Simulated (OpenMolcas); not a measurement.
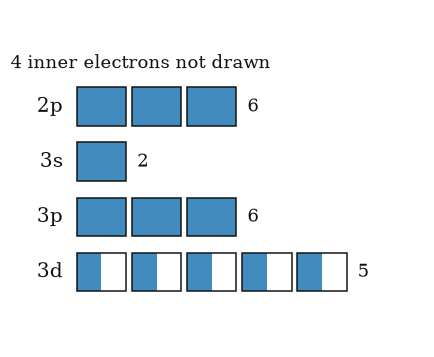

The outer shells of the leading configuration of the lowest level: a box for each of the 2l + 1 orbitals, shaded by the share of the shell that is filled, with the electron count at the right.

# Co⁴⁺: multiconfigurational calculation (part 1 of 2)

Co⁴⁺, among 6 point charges of −2 e at 1.78 Å, trigonal antiprism (D3d), axial distortion 1.03, whose field is part of the energies. Computed at this level: state-averaged CASSCF, active space 5 electrons in the shell 3d, basis ANO-RCC-VDZP, DKH2 scalar Hamiltonian, spin-orbit coupling by RASSI with atomic mean-field integrals (OpenMolcas).

Input:
```
&GATEWAY
Coord
1

Co 0.0 0.0 0.0
Basis=ANO-RCC-VDZP
Group=XYZ
NoMove
AngMom=0.0 0.0 0.0
AMFI
XField
3 Angstrom 0
0.000000 1.482216 0.985614 -2.000000
1.283637 -0.741108 0.985614 -2.000000
1.283637 0.741108 -0.985614 -2.000000
&SEWARD
&RASSCF
FileOrb=start.orb
Symmetry=1
Spin=6
nActEl=5 0 0
Inactive=3 6
Ras2=5 0
CIRoot=1 1 1
SDav=1
CIMx=300
Iter=120 100
PrWF=0.3
OrbListing=Nothing
MaxOrb=0
>>> COPY $Project.JobIph JOB001
&RASSCF
FileOrb=start.orb
Symmetry=1
Spin=4
nActEl=5 0 0
Inactive=3 6
Ras2=5 0
CIRoot=24 24 1
SDav=24
CIMx=300
Iter=120 100
PrWF=0.3
OrbListing=Nothing
MaxOrb=0
>>> COPY $Project.JobIph JOB002
&RASSCF
FileOrb=start.orb
Symmetry=1
Spin=2
nActEl=5 0 0
Inactive=3 6
Ras2=5 0
CIRoot=75 75 1
SDav=75
CIMx=300
Iter=120 100
PrWF=0.3
OrbListing=Nothing
MaxOrb=0
>>> COPY $Project.JobIph JOB003
&RASSI
NrOfJobIphs=3 1 24 75
1
1 2 3 4 5 6 7 8 9 10 11 12 13 14 15 16 17 18 19 20 21 22 23 24
1 2 3 4 5 6 7 8 9 10 11 12 13 14 15 16 17 18 19 20 21 22 23 24 25 26 27
28 29 30 31 32 33 34 35 36 37 38 39 40 41 42 43 44 45 46 47 48 49 50 51
52 53 54 55 56 57 58 59 60 61 62 63 64 65 66 67 68 69 70 71 72 73 74 75
IphNames
JOB001
JOB002
JOB003
EJob
SpinOrbit
DIPRint=1.0
SOCoupling=1000.0
Subsets=2
Property=9
'ANGMOM' 1 'ANGMOM' 2 'ANGMOM' 3 'MLTPL  1' 1 'MLTPL  1' 2 'MLTPL  1' 3
'AMFI' 1 'AMFI' 2 'AMFI' 3
SOProperty=3
'ANGMOM' 1 'ANGMOM' 2 'ANGMOM' 3
```

The file start.orb holds starting orbitals from an earlier step. A driver script formed the levels outside the program, from RASSI's spin-orbit matrix and the active-space energies, averaged over the components of each term or state.

Run as:
```bash
OMP_NUM_THREADS=1 MOLCAS_MEM=1689 MOLCAS_PROJECT=a pymolcas a.inp > a.log  # once for each step of the input, in one work folder
```

Output (extracts):
```
--- SEWARD ---
Basis set label: CO.ANO-RCC...5S4P2D1F.

      Electronic valence basis set:
      ------------------
      Associated Effective Charge  27.000000 au
      Associated Actual Charge     27.000000 au
      Nuclear Model: Point charge

      Shell  nPrim  nBasis  Cartesian Spherical Contaminant
         s      21       5        X
         p      15       4        X
         d      10       2                 X
         f       6       1                 X
                  Relativistic Douglas-Kroll-Hess integrals:
                    - DKH order of Hamiltonian: 2
                    - DKH order of Properties : 0
                  Atomic mean-field integrals
--- RASSCF ---
Wave function specifications:
      -----------------------------

      Number of closed shell electrons          18
      Number of electrons in active shells       5
      Max number of holes in RAS1 space          0
      Max nr of electrons in RAS3 space          0
      Number of inactive orbitals                9
      Number of active orbitals                  5
      Number of secondary orbitals              20
      Spin quantum number                      2.5
      State symmetry                             1
Orbital specifications:
      -----------------------

      Symmetry species                           1   2
                                                ag  au
      Frozen orbitals                            0   0
      Inactive orbitals                          3   6
      Active orbitals                            5   0
      RAS1 orbitals                              0   0
      RAS2 orbitals                              5   0
      RAS3 orbitals                              0   0
      Secondary orbitals                         7  13
      Deleted orbitals                           0   0
      Number of basis functions                 15  19
      Number of CSFs                             1
      Number of root(s) required                 1
      Iter CI   SX   CI       RASSCF       Energy    max ROT     max BLB   max BLB  Level Ln srch  Step   QN
          iter iter root      energy       change     param      element    value   shift minimum  type update
 Nr of preliminary CI iterations:   1
      Total energies have been shifted. Add                -1000.00 au
        1   1    7    1  -401.55457009    0.00E+00   2.22E-01*   4  10 2 -7.22E-01*  0.03   0.00    SX    NO
        2   1    7    1  -402.27930217   -7.25E-01* -2.57E-02    6  12 2  3.21E-01*  0.52   0.00    SX    NO
        3   1    6    1  -402.30691428   -2.76E-02*  1.33E-02    7  14 1  3.00E-02*  0.42   0.00    SX    NO
        4   1    6    1  -402.30855161   -1.64E-03* -2.32E-03    6  12 2  2.02E-02*  0.45   0.00    SX    NO
        5   1    6    1  -402.30868058   -1.29E-04* -7.95E-04    4  10 2 -3.04E-03*  0.44   0.80    QN   YES
        6   1    5    1  -402.30869166   -1.11E-05* -7.47E-05    6  12 2  2.74E-04*  0.44   1.04    QN   YES
        7   1    3    1  -402.30869176   -9.72E-08* -8.35E-06    6  12 2  6.00E-05   0.44   1.14    QN   YES
        8   1    3    1  -402.30869176   -1.93E-09   3.23E-07    6   9 2 -2.16E-06   0.44   1.02    QN   YES
      Convergence after  8 iterations
        9   1    3    1  -402.30869176   -5.91E-12   3.23E-07    6   9 2 -2.41E-07   0.44   1.02    QN   YES
      Natural orbitals and occupation numbers for root  1
      sym 1:   1.000000   1.000000   1.000000   1.000000   1.000000
::    RASSCF root number  1 Total energy:  -1402.30869176
--- RASSCF ---
Wave function specifications:
      -----------------------------

      Number of closed shell electrons          18
      Number of electrons in active shells       5
      Max number of holes in RAS1 space          0
      Max nr of electrons in RAS3 space          0
      Number of inactive orbitals                9
      Number of active orbitals                  5
      Number of secondary orbitals              20
      Spin quantum number                      1.5
      State symmetry                             1
Orbital specifications:
      -----------------------

      Symmetry species                           1   2
                                                ag  au
      Frozen orbitals                            0   0
      Inactive orbitals                          3   6
      Active orbitals                            5   0
      RAS1 orbitals                              0   0
      RAS2 orbitals                              5   0
      RAS3 orbitals                              0   0
      Secondary orbitals                         7  13
      Deleted orbitals                           0   0
      Number of basis functions                 15  19
      Number of CSFs                            24
      Number of root(s) required                24
      Iter CI   SX   CI       RASSCF       Energy    max ROT     max BLB   max BLB  Level Ln srch  Step   QN
          iter iter root      energy       change     param      element    value   shift minimum  type update
 Nr of preliminary CI iterations:   1
      Total energies have been shifted. Add                -1000.00 au
        1   1    6    0  -402.06329476    0.00E+00   1.19E-02    4  11 1 -2.52E-02*  0.44   0.00    SX    NO
        2   1    5    0  -402.06459989   -1.31E-03* -1.38E-03    6  10 2 -1.71E-02*  0.42   0.00    SX    NO
        3   1    6    0  -402.06468380   -8.39E-05*  8.73E-04    6  13 1 -1.85E-03*  0.43   0.00    SX    NO
        4   1    5    0  -402.06469009   -6.29E-06* -1.43E-04    6  10 2 -1.22E-03*  0.43   0.00    SX    NO
        5   1    4    0  -402.06469060   -5.09E-07* -5.41E-05    4  12 2  2.09E-04*  0.43   0.79    QN   YES
        6   1    3    0  -402.06469065   -4.73E-08*  5.71E-06    6  10 2 -1.54E-05   0.43   1.04    QN   YES
        7   1    3    0  -402.06469065   -4.22E-10  -7.05E-07    6  10 2 -3.79E-06   0.43   1.14    QN   YES
      Convergence after  7 iterations
        8   1    3    0  -402.06469065   -9.55E-12  -7.05E-07    5   8 2  6.26E-08   0.43   1.14    QN   YES
      Natural orbitals and occupation numbers for root  1
      sym 1:   1.155967   1.015447   1.530506   0.844033   0.454046
      Natural orbitals and occupation numbers for root  2
      sym 1:   1.167465   0.832457   1.533515   0.463688   1.002874
      Natural orbitals and occupation numbers for root  3
      sym 1:   1.352477   1.352477   1.000000   0.647523   0.647523
::    RASSCF root number  1 Total energy:  -1402.12287212
::    RASSCF root number  2 Total energy:  -1402.12287212
::    RASSCF root number  3 Total energy:  -1402.12253745
::    RASSCF root number  4 Total energy:  -1402.11760575
::    RASSCF root number  5 Total energy:  -1402.11760575
::    RASSCF root number  6 Total energy:  -1402.11730988
::    RASSCF root number  7 Total energy:  -1402.11606991
::    RASSCF root number  8 Total energy:  -1402.11606991
::    RASSCF root number  9 Total energy:  -1402.11563943
::    RASSCF root number 10 Total energy:  -1402.08082664
::    RASSCF root number 11 Total energy:  -1402.08082664
::    RASSCF root number 12 Total energy:  -1402.07908173
::    RASSCF root number 13 Total energy:  -1402.07231606
::    RASSCF root number 14 Total energy:  -1402.07231605
::    RASSCF root number 15 Total energy:  -1402.07137023
::    RASSCF root number 16 Total energy:  -1402.06786796
::    RASSCF root number 17 Total energy:  -1402.06786795
::    RASSCF root number 18 Total energy:  -1401.98787751
::    RASSCF root number 19 Total energy:  -1401.98694576
::    RASSCF root number 20 Total energy:  -1401.98694576
::    RASSCF root number 21 Total energy:  -1401.98274181
::    RASSCF root number 22 Total energy:  -1401.98269511
::    RASSCF root number 23 Total energy:  -1401.98215703
::    RASSCF root number 24 Total energy:  -1401.98215703
--- RASSCF ---
Wave function specifications:
      -----------------------------

      Number of closed shell electrons          18
      Number of electrons in active shells       5
      Max number of holes in RAS1 space          0
      Max nr of electrons in RAS3 space          0
      Number of inactive orbitals                9
      Number of active orbitals                  5
      Number of secondary orbitals              20
      Spin quantum number                      0.5
      State symmetry                             1
Orbital specifications:
      -----------------------

      Symmetry species                           1   2
                                                ag  au
      Frozen orbitals                            0   0
      Inactive orbitals                          3   6
      Active orbitals                            5   0
      RAS1 orbitals                              0   0
      RAS2 orbitals                              5   0
      RAS3 orbitals                              0   0
      Secondary orbitals                         7  13
      Deleted orbitals                           0   0
      Number of basis functions                 15  19
      Number of CSFs                            75
      Number of root(s) required                75
      Iter CI   SX   CI       RASSCF       Energy    max ROT     max BLB   max BLB  Level Ln srch  Step   QN
          iter iter root      energy       change     param      element    value   shift minimum  type update
 Nr of preliminary CI iterations:   1
      Total energies have been shifted. Add                -1000.00 au
        1   1    6    0  -401.91913390    0.00E+00   6.57E-03    7  14 1 -1.49E-02*  0.43   0.00    SX    NO
        2   1    6    0  -401.91961137   -4.77E-04*  8.48E-04    5  11 2 -1.05E-02*  0.41   0.00    SX    NO
        3   1    5    0  -401.91964322   -3.18E-05*  4.94E-04    7  14 1 -1.09E-03*  0.42   0.00    SX    NO
        4   1    5    0  -401.91964569   -2.47E-06*  9.11E-05    5  11 2 -7.78E-04*  0.41   0.00    SX    NO
        5   1    4    0  -401.91964590   -2.08E-07* -3.15E-05    4  12 2  1.41E-04*  0.42   0.79    QN   YES
        6   1    3    0  -401.91964592   -2.02E-08*  3.00E-06    6  10 2 -1.00E-05   0.42   1.04    QN   YES
        7   1    3    0  -401.91964592   -1.61E-10  -3.91E-07    5  11 2 -2.47E-06   0.42   1.17    QN   YES
      Convergence after  7 iterations
        8   1    3    0  -401.91964592   -5.68E-12  -3.91E-07    6   9 1 -4.44E-08   0.42   1.17    QN   YES
      Natural orbitals and occupation numbers for root  1
      sym 1:   0.465659   0.465661   1.006789   1.530946   1.530946
      Natural orbitals and occupation numbers for root  2
      sym 1:   1.025826   0.472881   1.491950   0.483751   1.525592
      Natural orbitals and occupation numbers for root  3
      sym 1:   1.498076   0.498812   1.520260   0.458908   1.023944
::    RASSCF root number  1 Total energy:  -1402.04273824
::    RASSCF root number  2 Total energy:  -1402.04263661
::    RASSCF root number  3 Total energy:  -1402.04263661
::    RASSCF root number  4 Total energy:  -1402.03962704
::    RASSCF root number  5 Total energy:  -1402.03831217
::    RASSCF root number  6 Total energy:  -1402.03831217
::    RASSCF root number  7 Total energy:  -1402.03790165
::    RASSCF root number  8 Total energy:  -1402.03735872
::    RASSCF root number  9 Total energy:  -1402.03735872
::    RASSCF root number 10 Total energy:  -1402.03692078
::    RASSCF root number 11 Total energy:  -1402.03590551
::    RASSCF root number 12 Total energy:  -1402.03590551
::    RASSCF root number 13 Total energy:  -1402.03388706
::    RASSCF root number 14 Total energy:  -1402.00931736
::    RASSCF root number 15 Total energy:  -1402.00921620
::    RASSCF root number 16 Total energy:  -1402.00921620
::    RASSCF root number 17 Total energy:  -1402.00149354
::    RASSCF root number 18 Total energy:  -1402.00149354
::    RASSCF root number 19 Total energy:  -1401.99290273
::    RASSCF root number 20 Total energy:  -1401.99237801
::    RASSCF root number 21 Total energy:  -1401.99237801
::    RASSCF root number 22 Total energy:  -1401.98824954
::    RASSCF root number 23 Total energy:  -1401.98616439
::    RASSCF root number 24 Total energy:  -1401.98501722
::    RASSCF root number 25 Total energy:  -1401.98501721
::    RASSCF root number 26 Total energy:  -1401.97481461
::    RASSCF root number 27 Total energy:  -1401.97481460
::    RASSCF root number 28 Total energy:  -1401.97479844
::    RASSCF root number 29 Total energy:  -1401.97082492
::    RASSCF root number 30 Total energy:  -1401.97082491
```

(Continued in part 2.) Outcome of the run: converged.

Time and hardware: the OpenMolcas run behind this took 20 s on one thread of Arm Neoverse V2. The host was shared with other jobs.
